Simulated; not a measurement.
# Relaxation around B on the P site in AlP

B on the P site in AlP, a crystal with space group F4̄3m: neutral, in a supercell of 54 atoms. The atoms were relaxed with r²SCAN.

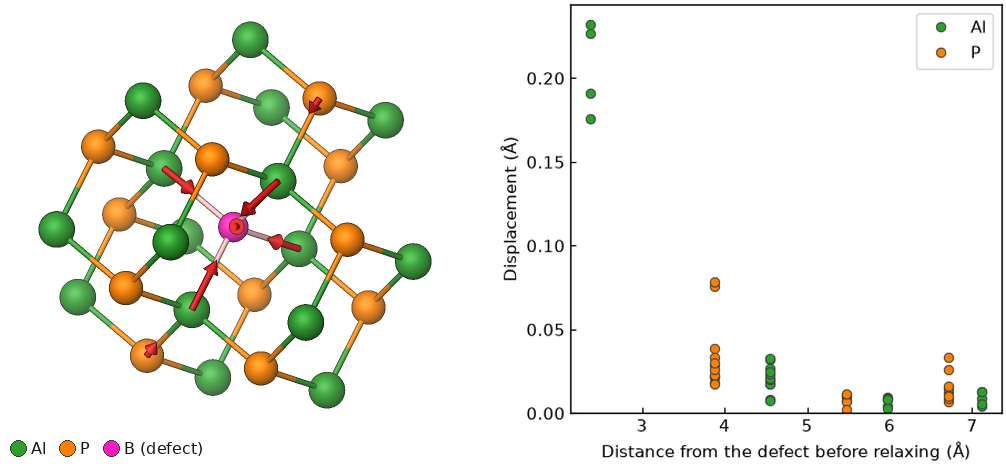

Left: the surroundings of the defect before relaxing, with arrows 6 times as long as the displacements. Right: how far each other atom moves.

The nearest neighbours of the B atom are four Al. Their distance from it shrinks from 2.37 to 2.18 Å on average. They don't all do so alike: afterwards they lie between 2.11 and 2.23 Å away. B itself leaves the site's centre by 0.10 Å. The largest displacement of another atom is 0.23 Å; beyond 5.8 Å, half the shortest distance between a defect and its periodic image, no atom moves by more than 0.04 Å.

Run time: 4.6 min on 4 threads of Arm Neoverse V2, shared host (relaxation of atoms, r2SCAN, Al27BP26, 54 atoms, k-mesh 2×2×2, cutoff 500 eV).
